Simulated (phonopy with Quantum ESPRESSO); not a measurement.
# How the atoms of TiH₂ vibrate

TiH₂ in the tetragonal space group I4/mmm, with a = 3.099 Å and c = 4.278 Å. The arrows show how the atoms move in two of the vibrations at the zone centre; half a period later all arrows turn round. Modes computed with LDA in Quantum ESPRESSO and phonopy from the forces in 1 × 1 × 1 supercells with displaced atoms.

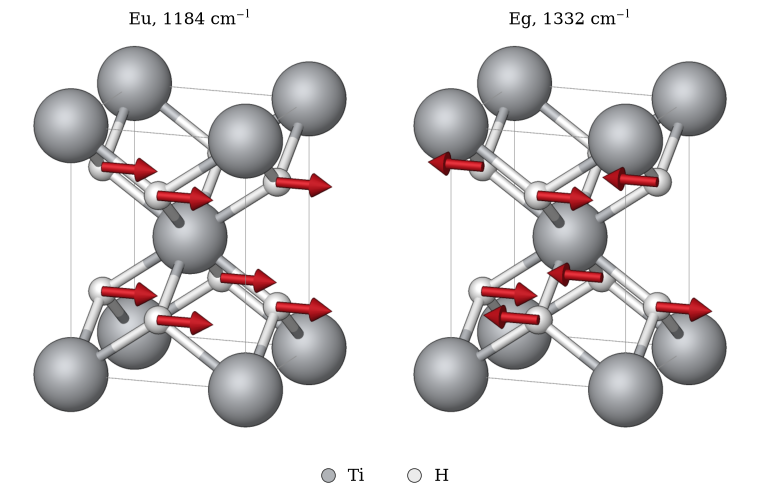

- The Eu mode at 1184 cm⁻¹ is twofold, so the motion can also point elsewhere; in it H has 96 % of the kinetic energy.
- The Eg mode at 1332 cm⁻¹ is twofold, so the motion can also point elsewhere; in it the Ti atom stays at rest and the H atoms move.

Run time: 2.5 min on 4 threads of Arm Neoverse V1, shared host (Quantum ESPRESSO, forces on displaced supercells, LDA, TiH2, 3 atoms, k-mesh 18×18×18, supercell 1×1×1).

[This study's Quantum ESPRESSO runs used version 7.5.]
